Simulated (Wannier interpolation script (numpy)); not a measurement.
# RuN: a map of the Berry curvature

RuN (space group F4̄3m, No. 216), a = 4.564 Å. The curvature comes from a PBE run with spin–orbit coupling in the unnamed code, interpolated by Wannier functions on 5 × 5 × 5 k-points. The map shows the z component of the Berry curvature of the filled states on the plane through Γ at right angles to [0 1 1], over one repeat of the reciprocal lattice. x, y and z run along the cube edges.

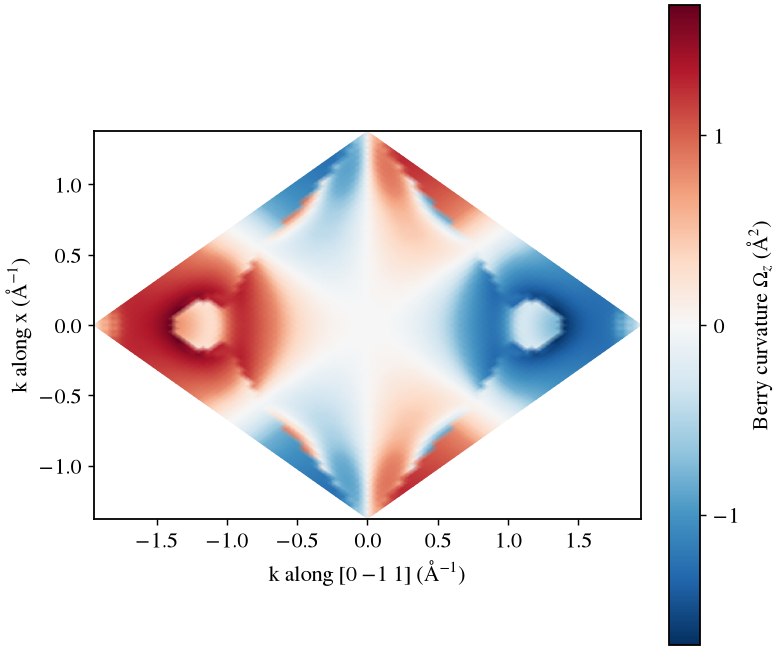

The curvature is uneven: 12 % of the points hold half of its total size. Sampled on 61 × 61 points, the values run from −9.3 to 9.3 Å², and the colour scale is logarithmic away from zero. The points lie 0.040 Å⁻¹ apart; finer structure doesn't show, so thin lines can break up into dashes, and the extremes depend on the spacing. Large values arise where a filled and an empty band nearly touch. Without magnetism the curvature is odd in k and cancels over the whole zone. It shows only where the crystal lacks a centre of inversion. The structure is taken as given: this run doesn't tell whether it is the form that the compound takes at room conditions.

Unless a measurement is named, the values are calculated.

Run time: 60 s on 2 threads of Arm Neoverse V2, shared host (Wannier interpolation script, sums over meshes up to 120×120×120, PBE, spin-orbit, RuN, 2 atoms, k-mesh 5×5×5, cutoff 420 eV). The earlier runs whose files it reads are not counted.
